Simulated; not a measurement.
**Single-point calculation, with input and output: Mg**

- system: Mg (C2/m, 1 atom in the cell)
- method: DFT PBEsol, scalar-relativistic, plane waves, PAW, no spin polarisation

The structure derives from a Materials Project entry. It belongs to a series of runs on one base structure; here: a random strain and shift of atoms, as far as a chosen symmetry allows. Figures and captions count atoms from 1; the log counts them from 0 in places.

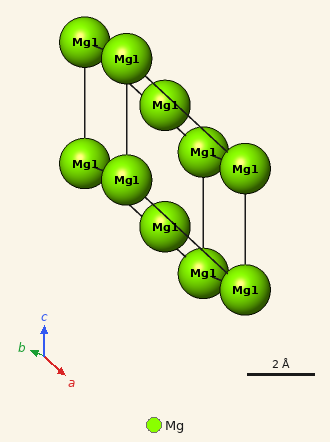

Fig. 1: The structure as given in the input (spheres-only view of the cell 2 times as large as that of the calculation, set on its symmetry axes, seen slightly off an axis; atoms are numbered from 1 in the order of the input).

Input file
```yaml
crystal:
  lattice:
    - [-1.8105243805, 1.8738829836, 1.7707080899]
    - [1.8105243805, -1.8738829836, 1.7707080899]
    - [1.8802649358, 1.9436235389, -1.7707080899]
  atoms:
    - { symbol: Mg, position: [0.0, 0.0, 0.0] }
basis:
  ecutwfc: 420
kpoints:
  mp_grid: { grid: [14, 14, 14] }
hamiltonian:
  xc: pbesol
scf:
  occupations: { method: gaussian, width: 0.1 }
output:
  forces: true
  stress: true
  eigenvalues: true
```

Launched with:
```bash
dft run input.yaml --threads 1 --pin off --max-ram 1331MiB --backend cpu --events-out ev --progress --plain --runs-dir out
```

Output
```
Engine: dft, x86_64-unknown-linux-gnu
Pseudopotentials: kind: paw
Pseudopotential: Mg, paw, valence charge 10, recommended cutoff 420 eV (normal), Mg.paw
Functional definition: PBEsol
  exchange = pbesol_x
  correlation = pbesol_c
Crystal: 1 atoms, lattice volume = 24.940 Å³
Basis set: ecut = 420 eV, 499 PW (Γ), exchange–correlation on 48×48×48 points (8 copies of the dense FFT grid, shifted against one another)
Bands: 9, of which v1, the nominal top of the filled ones, is band 5 counted from 1 (4 counted from 0)
Symmetry: 4 space group operations
Space group: C2/m (ITA 12), of the structure as read, at distance tolerance 2.9e-5 Å
k-points: 744 of 2744
Non-local potential: Mg, projectors of the file, l = 0: 3, l = 1: 2, l = 2: 1
PAW form: soft (Blöchl's): semilocal exchange-correlation on the pseudo side does not see the compensation charge
PAW frozen core: Mg, regenerated for the run's functional, and the local potential with it (the file was generated under x = pbe(κ = 0.804, μ = 0.2195149727645171), c = pbe(β = 0.06672455060314922))
PAW one-centre angular grid: Mg, 110 points (default); XC on 64 Gauss nodes
Initial density: superposition of atomic densities (neutral atoms: chi_scale 0, normalization atom), corrected by the library's trained network
Initial wavefunctions: pseudopotential atomic-orbital guess
Functional: x = pbesol(κ = 0.804, μ = 0.12345679012345678), c = pbesol(β = 0.046)
SCF iter   1: F=—  HF=-1911.997841 eV  |F-HF|=—  |Δ(HF+E_count)|=         —  Δρ=1.58e-3  dr2=2.31e-4  ethr=1.77e-3  ⟨swp⟩=5.5  Hψ=46893  notcnv=0
preconditioner: auto → none  [metal: Δε(μ)=0.004 eV  Ē_g=9.494 eV  σ=0.100 eV  W_gap=0.02  n_scr=2 (ndim 8)  ℏωp=10.5 eV  f_vac=0.000  D(μ)=0.39/eV (n_scr^D=0)  sad-step TF]
SCF iter   2: F=—  HF=-1911.997564 eV  |F-HF|=—  |Δ(HF+E_count)|=   2.76e-4  Δρ=7.00e-4  dr2=5.11e-5  ethr=2.31e-6  ⟨swp⟩=2.1  Hψ=16182  notcnv=0
SCF iter   3: F=—  HF=-1911.997531 eV  |F-HF|=—  |Δ(HF+E_count)|=   3.35e-5  Δρ=1.07e-4  dr2=1.45e-6  ethr=5.11e-7  ⟨swp⟩=2.0  Hψ=10390  notcnv=0
SCF iter   4: F=—  HF=-1911.997532 eV  |F-HF|=—  |Δ(HF+E_count)|=   6.18e-7  Δρ=8.82e-5  dr2=6.24e-7  ethr=1.45e-8  ⟨swp⟩=2.0  Hψ=10400  notcnv=0
SCF iter   5: F=—  HF=-1911.997531 eV  |F-HF|=—  |Δ(HF+E_count)|=   7.47e-7  Δρ=4.18e-5  dr2=1.38e-7  ethr=6.24e-9  ⟨swp⟩=2.0  Hψ=9642  notcnv=0
SCF iter   6: F=-1911.997531 eV  HF=-1911.997531 eV  |F-HF|=1.31e-8  |Δ(HF+E_count)|=   2.06e-7  Δρ=8.17e-6  dr2=5.35e-9  ethr=1.00e-9  ⟨swp⟩=5.0  Hψ=29955  notcnv=0
SCF 1 converged in 6 iterations: F = -1911.997531 eV  dr2 = 5.35e-9
  greatest PAW one-centre occupation: 1.000 electrons in one spin orbital (limit 2), on the Mg atom at site 0 (counted from 0), in its partial waves of l = 0
SCF converged after 6 iterations
Free energy (F): -1911.997531 eV
Harris-Foulkes:  -1911.997531 eV  (|F-HF|=1.31e-8)
Internal energy: -1911.995579 eV  (E = F + TS)
E sigma→0 (E₀):  -1911.996555 eV
Entropy (-TS):   -0.001952 eV (-1.952 meV/atom)
Fermi energy:    4.966913 eV
--- Per-component energies (eV) ---
  E_band       = -363.685437
  E_kinetic    = 74.299070
  E_local      = -1652.731352  (includes V_loc(G=0)·N_el)
  E_nonlocal   = 96.416210
  E_hartree    = 590.874670
  E_xc         = -27.745669
  E_vxc        = -35.959773  (∫ρ·V_xc dr)
  E_paw        = -281.546031  (= ΣΔE_a)
  E_vpaw       = -27.461953  (= ΣTr[D̂ρ^β])
  E_aug_tail   = -0.000002  (compensation charges beyond the density's cutoff)
  E_ewald      = -711.621338
  E_core_change = 0.058862  (= ΣΔE_core)
  E_smearing   = -0.001952  (= −TS)
  E_closure    = -0.000000  (closes the sum)
  Σ components = -1911.997531   (vs F -1911.997531, Δ=0.00e0)
--- Forces (eV/Å), atoms counted from 1 ---
  atom   1  Mg     0.00000000     0.00000000    -0.00000000
  max |Σ_I F_I| component: 1.23e-32 eV/Å
--- Stress (GPa, compression-positive) ---
       -3.426295      -0.835598      -0.000000
       -0.835598      -2.739261       0.000000
       -0.000000       0.000000      -2.927160
  P = ⅓ Tr σ = -3.0309 GPa (-30.309 kbar)
--- Band table (eV; the first three rows and the last of 744) ---
  k-point 0: bands = ["-70.8476", "-37.7806", "-37.7751", "-37.7728", "-1.6242", "16.5857", "17.5089", "17.9248", "18.2045"]
  k-point 1: bands = ["-70.8475", "-37.7817", "-37.7751", "-37.7731", "-1.5186", "14.9145", "17.0511", "17.6237", "18.3851"]
  k-point 2: bands = ["-70.8473", "-37.7846", "-37.7751", "-37.7740", "-1.2025", "12.6697", "16.2558", "16.7478", "17.6736"]
  k-point 743: bands = ["-70.8437", "-37.7988", "-37.7951", "-37.7892", "7.8142", "8.5536", "8.5830", "9.1530", "9.4572"]
```

Key numbers

```json
{"quantity": "outcome", "value": "converged"}
{"quantity": "space group (tolerance 0.01 Å)", "value": "C2/m (12)"}
{"quantity": "electrons treated", "value": "10"}
{"quantity": "free energy", "value": "−1911.9975 eV"}
{"quantity": "Fermi energy", "value": "4.967 eV"}
{"quantity": "gap on the k-point mesh", "value": "none (metallic)"}
{"quantity": "pressure", "value": "−3.03 GPa"}
{"quantity": "largest force (length of the vector)", "value": "under 0.001 eV/Å"}
{"quantity": "hardware", "value": "1 thread of an x86-64 CPU, shared host"}
{"quantity": "wall time", "value": "23 s"}
{"quantity": "peak memory", "value": "0.46 GiB"}
```
